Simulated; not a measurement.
**CH2N (doublet): correlated methods under varied settings**

What do other methods and options give for CH2N (doublet) at this geometry, and how long do they take?

The runs use an electronic-structure code, Gaussian basis; the settings change from run to run.

22 further runs of the same task are left out: 10 that didn't finish, 12 set aside as unsound or not needed.

### 1 The geometry

The geometry is a PBE0/def2-TZVP stationary point (not a proven minimum) of the parent state, kept for this charge and spin.

4 atoms, charge 0, spin multiplicity 2.

Atoms are counted from 1 here; the program's logs count them from 0.

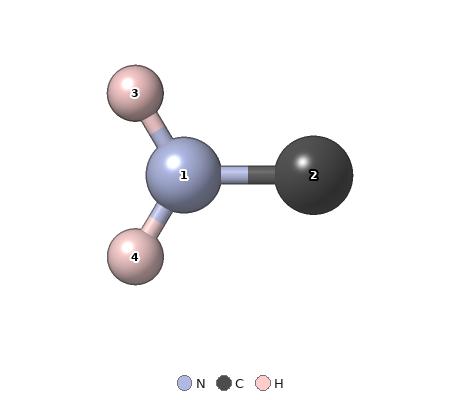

The geometry (nitrogen light blue, carbon dark grey, hydrogen pink); atoms are numbered from 1 in the order of the file.

Coordinates:

```xyz
4

N     0.0000    0.0000    0.5481
C     0.0000    0.0000   -0.8171
H     0.0000    0.8633    1.0602
H     0.0000   -0.8633    1.0602
```

### 2 FCI/STO-3G

Input file in.yaml:

```yaml
crystal:
  periodic: [false, false, false]
  atoms:
    - {symbol: N, position_ang: [0.000000, 0.000000, 0.548062]}
    - {symbol: C, position_ang: [0.000000, 0.000000, -0.817088]}
    - {symbol: H, position_ang: [0.000000, 0.863263, 1.060214]}
    - {symbol: H, position_ang: [0.000000, -0.863263, 1.060214]}
basis:
  gaussian: {orbitals: STO-3G, fitting: {mean_field: def2-universal-jkfit}}
magnetization: {spin_polarized: false, initial_magnetization: 1}
correlation: {method: fci, electrons: valence}
```

Launch:

```
dft run in.yaml --threads 1 --pin off --events-out ev --progress --plain --max-ram 2393MiB
```

Log:

```text
Functional definition: HF
  name "HF"
  cite "Fock, Z. Phys. 61, 126 (1930) doi:10.1007/BF01340294"
  parent pbe
  exchange = exact_x
  correlation = 0
188 factors; integrals over basis functions are off by at most 4.4e-3 eV
mean field evaluation 1: about -2507.4018 eV, gradient 9.8e0 eV
mean field evaluation 2: about -2507.9107 eV, gradient 4.1e0 eV
mean field evaluation 4: about -2507.9791 eV, gradient 4.9e-1 eV
mean field -2507.98101169 eV, -92.1666022090 hartree, gradient 8.0e-6 eV, S^2 0.750000; 0 other end points of the search recorded, 0 dependent functions left out
mean field evaluation 8: about -2507.3616 eV, gradient 7.8e0 eV
mean field evaluation 16: about -2507.6897 eV, gradient 2.1e0 eV
2 core orbitals not correlated: weight in the atoms' cores, before any rotation towards them, 1.000 or more for the frozen orbitals, at most 0.000 for the correlated occupied ones
reference -2507.98101169 eV, -92.1666022090 hartree; 6, 5 occupied and 4, 5 virtual orbitals, 188 factors
state -2510.92419389 eV, -92.2747621598 hartree
Total energy: -2510.92419389 eV, -92.2747621598 hartree
```

Wall time 0.45 s (1 thread of Arm Neoverse V2, shared host).

From the report: 13,328 determinants, symmetry B2.

### 3 BCCD(T) on UHF/def2-SVP

Input file in.yaml:

```yaml
crystal:
  periodic: [false, false, false]
  atoms:
    - {symbol: N, position_ang: [0.000000, 0.000000, 0.548062]}
    - {symbol: C, position_ang: [0.000000, 0.000000, -0.817088]}
    - {symbol: H, position_ang: [0.000000, 0.863263, 1.060214]}
    - {symbol: H, position_ang: [0.000000, -0.863263, 1.060214]}
basis:
  gaussian: {orbitals: def2-SVP, fitting: {mean_field: def2-universal-jkfit}, point_charges: [{charge: 1.00, position_ang: [4.050, 0.975, 0.500]}]}
magnetization: {spin_polarized: true, initial_magnetization: 1}
correlation: {method: bccd_t, electrons: valence, diis_vectors: 4}
```

Launched as before.

Log:

```text
Functional definition: HF
  name "HF"
  cite "Fock, Z. Phys. 61, 126 (1930) doi:10.1007/BF01340294"
  parent pbe
  exchange = exact_x
  correlation = 0
188 factors; integrals over basis functions are off by at most 1.7e-1 eV
mean field evaluation 1: about -2537.7191 eV, gradient 1.4e1 eV
mean field evaluation 2: about -2538.7304 eV, gradient 5.5e0 eV
mean field evaluation 4: about -2538.9321 eV, gradient 6.3e-1 eV
mean field evaluation 8: about -2538.9431 eV, gradient 3.8e-6 eV
mean field evaluation 16: about -2538.6220 eV, gradient 2.0e0 eV
mean field evaluation 32: about -2537.2034 eV, gradient 2.5e-2 eV
mean field -2538.94306973 eV, -93.3044368551 hartree, gradient 3.8e-6 eV, S^2 0.765470; 3 other end points of the search recorded, 0 dependent functions left out
determinant -2538.94306973 eV, -93.3044368551 hartree, with singles and doubles -2546.63083461 eV, -93.5869570036 hartree
determinant -2537.20310083 eV, -93.2404941775 hartree, with singles and doubles -2544.73522046 eV, -93.5172944683 hartree
2 core orbitals not correlated: weight in the atoms' cores, before any rotation towards them, 1.000 or more for the frozen orbitals, at most 0.000 for the correlated occupied ones
reference -2538.94306973 eV, -93.3044368551 hartree; 6, 5 occupied and 30, 31 virtual orbitals, 188 factors
second order -6.98207509 eV of doubles, -0.00000000 eV of singles
cycle   1  -7.66774615 eV  change    2.0e-2 eV  update   9.3e-3
cycle   2  -7.66933027 eV  change   -1.6e-3 eV  update   2.8e-3
cycle   3  -7.66929382 eV  change    3.6e-5 eV  update   1.2e-3
cycle   4  -7.66842408 eV  change    8.7e-4 eV  update   7.5e-4
cycle   5  -7.66894670 eV  change   -5.2e-4 eV  update   4.2e-4
cycle   6  -7.66893630 eV  change    1.0e-5 eV  update   1.9e-4
cycle   7  -7.66902756 eV  change   -9.1e-5 eV  update   1.1e-4
cycle   8  -7.66900105 eV  change    2.7e-5 eV  update   7.2e-5
cycle   9  -7.66899309 eV  change    8.0e-6 eV  update   3.1e-5
cycle  10  -7.66898185 eV  change    1.1e-5 eV  update   1.6e-5
cycle  11  -7.66897318 eV  change    8.7e-6 eV  update   7.5e-6
perturbative correction -0.26434896 eV, -0.0097146451 hartree
Total energy: -2546.87639187 eV, -93.5959810664 hartree
```

Run time: 0.78 s. Hardware: 1 thread of Arm Neoverse V2, shared host.

From the report: ⟨S²⟩ of the determinant 0.765 (pure doublet: 0.75); correlation -7.9333 eV; largest double amplitude 0.07.

### 4 BCCD on UHF/cc-pVDZ

Input file in.yaml:

```yaml
crystal:
  periodic: [false, false, false]
  atoms:
    - {symbol: N, position_ang: [0.000000, 0.000000, 0.548062]}
    - {symbol: C, position_ang: [0.000000, 0.000000, -0.817088]}
    - {symbol: H, position_ang: [0.000000, 0.863263, 1.060214]}
    - {symbol: H, position_ang: [0.000000, -0.863263, 1.060214]}
basis:
  gaussian: {orbitals: cc-pVDZ}
magnetization: {spin_polarized: true, initial_magnetization: 1}
correlation: {method: bccd, electrons: valence}
accuracy: high
```

The command is unchanged.

Log:

```text
Functional definition: HF
  name "HF"
  cite "Fock, Z. Phys. 61, 126 (1930) doi:10.1007/BF01340294"
  parent pbe
  exchange = exact_x
  correlation = 0
821 factors; integrals over basis functions are off by at most 3.3e-9 eV
mean field evaluation 1: about -2539.9867 eV, gradient 1.4e1 eV
mean field evaluation 2: about -2539.9876 eV, gradient 1.4e1 eV
mean field evaluation 4: about -2541.1370 eV, gradient 2.3e0 eV
mean field evaluation 8: about -2541.1860 eV, gradient 2.1e-1 eV
mean field evaluation 16: about -2540.9795 eV, gradient 5.4e0 eV
mean field evaluation 32: about -2539.3535 eV, gradient 6.0e-4 eV
mean field -2541.18838777 eV, -93.3869507713 hartree, gradient 4.7e-8 eV, S^2 0.765712; 1 other end points of the search recorded, 0 dependent functions left out
determinant -2541.18838777 eV, -93.3869507713 hartree, with singles and doubles -2548.94967264 eV, -93.6721727294 hartree
determinant -2539.35346389 eV, -93.3195185622 hartree, with singles and doubles -2546.95668810 eV, -93.5989318985 hartree
2 core orbitals not correlated: weight in the atoms' cores, before any rotation towards them, 1.000 or more for the frozen orbitals, at most 0.000 for the correlated occupied ones
reference -2541.18838777 eV, -93.3869507713 hartree; 6, 5 occupied and 30, 31 virtual orbitals, 821 factors
second order -7.03269663 eV of doubles, -0.00000000 eV of singles
cycle   1  -7.74153674 eV  change    2.0e-2 eV  update   9.6e-3
cycle   2  -7.74326148 eV  change   -1.7e-3 eV  update   2.9e-3
cycle   3  -7.74337030 eV  change   -1.1e-4 eV  update   1.1e-3
cycle   4  -7.74254221 eV  change    8.3e-4 eV  update   5.8e-4
cycle   5  -7.74293683 eV  change   -3.9e-4 eV  update   3.0e-4
cycle   6  -7.74294380 eV  change   -7.0e-6 eV  update   9.9e-5
cycle   7  -7.74297566 eV  change   -3.2e-5 eV  update   3.2e-5
cycle   8  -7.74298401 eV  change   -8.3e-6 eV  update   1.3e-5
cycle   9  -7.74298582 eV  change   -1.8e-6 eV  update   4.8e-6
cycle  10  -7.74298359 eV  change    2.2e-6 eV  update   1.8e-6
cycle  11  -7.74298314 eV  change    4.5e-7 eV  update   6.6e-7
cycle  12  -7.74298293 eV  change    2.1e-7 eV  update   2.5e-7
cycle  13  -7.74298298 eV  change   -4.9e-8 eV  update   9.6e-8
cycle  14  -7.74298291 eV  change    6.9e-8 eV  update   4.0e-8
cycle  15  -7.74298292 eV  change   -9.6e-9 eV  update   2.3e-8
cycle  16  -7.74298220 eV  change    7.3e-7 eV  update   1.3e-7
cycle  17  -7.74298222 eV  change   -2.9e-8 eV  update   5.5e-8
cycle  18  -7.74298220 eV  change    2.5e-8 eV  update   2.2e-8
cycle  19  -7.74298220 eV  change    4.2e-9 eV  update   1.0e-8
cycle  20  -7.74298220 eV  change   -7.0e-9 eV  update   3.8e-9
cycle  21  -7.74298220 eV  change  -2.3e-10 eV  update   1.5e-9
cycle  22  -7.74298220 eV  change   1.2e-10 eV  update  6.6e-10
Total energy: -2548.93136997 eV, -93.6715001188 hartree
```

It took 1.8 s on 1 thread of Arm Neoverse V2, shared host.

From the report: ⟨S²⟩ of the determinant 0.766 (pure doublet: 0.75); correlation -7.7430 eV; largest double amplitude 0.08.

### 5 CASSCF(5,7)/cc-pVDZ

in.yaml, as its differences from that of step 4:

```diff
@@ -9,4 +9,4 @@
   gaussian: {orbitals: cc-pVDZ}
-magnetization: {spin_polarized: true, initial_magnetization: 1}
-correlation: {method: bccd, electrons: valence}
-accuracy: high
+magnetization: {spin_polarized: false, initial_magnetization: 1}
+correlation: {active_space: {window: {electrons: 5, orbitals: 7}}}
+output: {forces: true}
```

The command is unchanged.

Log:

```text
Functional definition: HF
  name "HF"
  cite "Fock, Z. Phys. 61, 126 (1930) doi:10.1007/BF01340294"
  parent pbe
  exchange = exact_x
  correlation = 0
355 factors; integrals over basis functions are off by at most 1.3e-3 eV
mean field evaluation 1: about -2539.9847 eV, gradient 1.8e1 eV
mean field evaluation 2: about -2539.9856 eV, gradient 1.8e1 eV
mean field evaluation 4: about -2541.0382 eV, gradient 2.7e0 eV
mean field evaluation 8: about -2541.0626 eV, gradient 3.9e-4 eV
mean field -2541.06255817 eV, -93.3823266186 hartree, gradient 9.3e-7 eV, S^2 0.750000; 0 other end points of the search recorded, 0 dependent functions left out
reference -2541.06255817 eV, -93.3823266186 hartree; 8, 7 occupied and 30, 31 virtual orbitals, 355 factors
state -2542.87510335 eV, -93.4489364256 hartree
the calculation of the forces begins
Total energy: -2542.87510335 eV, -93.4489364256 hartree
Atom 0 at     0.000000     0.000000     0.548062 Å, force     0.000000    -0.000000    -2.476764 eV/Å
Atom 1 at     0.000000     0.000000    -0.817088 Å, force     0.000000     0.000000     2.098582 eV/Å
Atom 2 at     0.000000     0.863263     1.060214 Å, force    -0.000000    -0.028468     0.189091 eV/Å
Atom 3 at     0.000000    -0.863263     1.060214 Å, force     0.000000     0.028468     0.189091 eV/Å
Dipole moment:    -0.000000     0.000000     0.780580 e Å
```

Wall time 2.4 s (1 thread of Arm Neoverse V2, shared host).

From the report: 735 determinants; active occupations 1.97, 1.96, 1.00, 0.04, 0.02, 0.00, 0.00.

### 6 CCSD on UHF/cc-pVDZ

in.yaml, as its differences from that of step 5:

```diff
@@ -9,4 +9,4 @@
   gaussian: {orbitals: cc-pVDZ}
-magnetization: {spin_polarized: false, initial_magnetization: 1}
-correlation: {active_space: {window: {electrons: 5, orbitals: 7}}}
+magnetization: {spin_polarized: true, initial_magnetization: 1}
+correlation: {method: ccsd, electrons: valence, diis_vectors: 12}
 output: {forces: true}
```

Launched as before.

Log:

```text
Functional definition: HF
  name "HF"
  cite "Fock, Z. Phys. 61, 126 (1930) doi:10.1007/BF01340294"
  parent pbe
  exchange = exact_x
  correlation = 0
355 factors; integrals over basis functions are off by at most 1.3e-3 eV
mean field evaluation 1: about -2539.9867 eV, gradient 1.4e1 eV
mean field evaluation 2: about -2539.9875 eV, gradient 1.4e1 eV
mean field evaluation 4: about -2541.1370 eV, gradient 2.3e0 eV
mean field evaluation 8: about -2541.1859 eV, gradient 2.1e-1 eV
mean field evaluation 16: about -2540.9795 eV, gradient 5.4e0 eV
mean field evaluation 32: about -2539.3534 eV, gradient 6.0e-4 eV
mean field -2541.18836603 eV, -93.3869499723 hartree, gradient 1.8e-6 eV, S^2 0.765712; 1 other end points of the search recorded, 0 dependent functions left out
determinant -2541.18836603 eV, -93.3869499723 hartree, with singles and doubles -2548.94965381 eV, -93.6721720375 hartree
determinant -2539.35343980 eV, -93.3195176769 hartree, with singles and doubles -2546.95666466 eV, -93.5989310370 hartree
2 core orbitals not correlated: weight in the atoms' cores, before any rotation towards them, 1.000 or more for the frozen orbitals, at most 0.000 for the correlated occupied ones
reference -2541.18836603 eV, -93.3869499723 hartree; 6, 5 occupied and 30, 31 virtual orbitals, 355 factors
second order -7.03267723 eV of doubles, -0.00000000 eV of singles
cycle   1  -7.76128292 eV  change    4.9e-6 eV  update   8.4e-4
cycle   2  -7.76158399 eV  change   -3.0e-4 eV  update   5.6e-4
cycle   3  -7.76132496 eV  change    2.6e-4 eV  update   1.8e-4
cycle   4  -7.76151109 eV  change   -1.9e-4 eV  update   7.1e-5
cycle   5  -7.76161939 eV  change   -1.1e-4 eV  update   1.8e-5
cycle   6  -7.76164074 eV  change   -2.1e-5 eV  update   7.7e-6
cycle   7  -7.76162870 eV  change    1.2e-5 eV  update   3.5e-6
cycle   8  -7.76162773 eV  change    9.7e-7 eV  update   8.3e-7
cycle   9  -7.76162752 eV  change    2.1e-7 eV  update   3.4e-7
the calculation of the forces begins
Total energy: -2548.94999355 eV, -93.6721845226 hartree
Atom 0 at     0.000000     0.000000     0.548062 Å, force     0.000000     0.000000    -3.606400 eV/Å
Atom 1 at     0.000000     0.000000    -0.817088 Å, force    -0.000000     0.000000     2.336425 eV/Å
Atom 2 at     0.000000     0.863263     1.060214 Å, force     0.000000     0.635140     0.634988 eV/Å
Atom 3 at     0.000000    -0.863263     1.060214 Å, force     0.000000    -0.635140     0.634988 eV/Å
Dipole moment:     0.000000    -0.000000     0.729689 e Å
```

It took 1.6 s on 1 thread of Arm Neoverse V2, shared host.

From the report: ⟨S²⟩ of the determinant 0.766 (pure doublet: 0.75); correlation -7.7616 eV; T1 0.020; largest double amplitude 0.08.

(Part 1 of 2 ends here.)
